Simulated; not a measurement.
# Structure of Pd

Pd (space group Im3̄m, No. 229); a = 3.084 Å. Cell and atoms were relaxed with PBEsol.

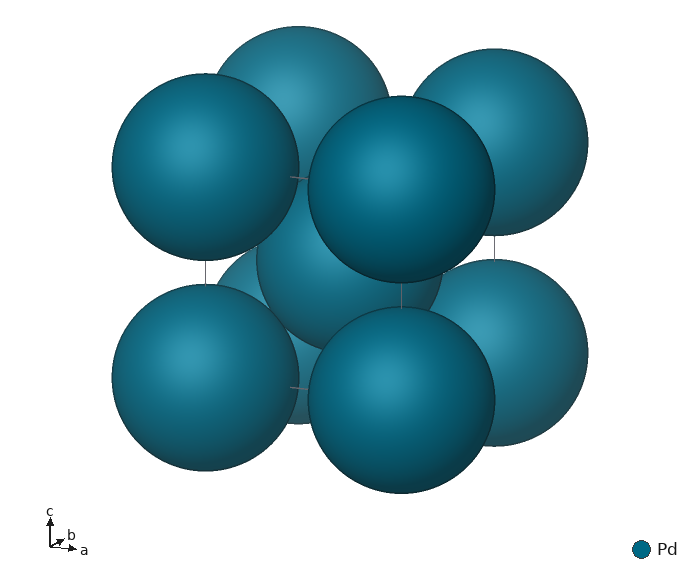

Balls are drawn so that nearest neighbours touch.

Around each Pd lie eight Pd, at the corners of a regular cube, 2.67 Å away. Six more follow at 3.08 Å.

The conventional cell holds 2 formula units in 29.3 Å³, which makes a density of 12.05 g/cm³. Pd normally takes another structure (Fm3̄m).

The underlying crystal structure is not the ambient form of Pd, or its cell was measured under non-ambient conditions.

Cost of the run (cell relaxation, PBEsol, Pd, 1 atom, k-mesh 18×18×18, cutoff 420 eV): 3 s of wall time on 4 threads of Arm Neoverse V1, shared host.
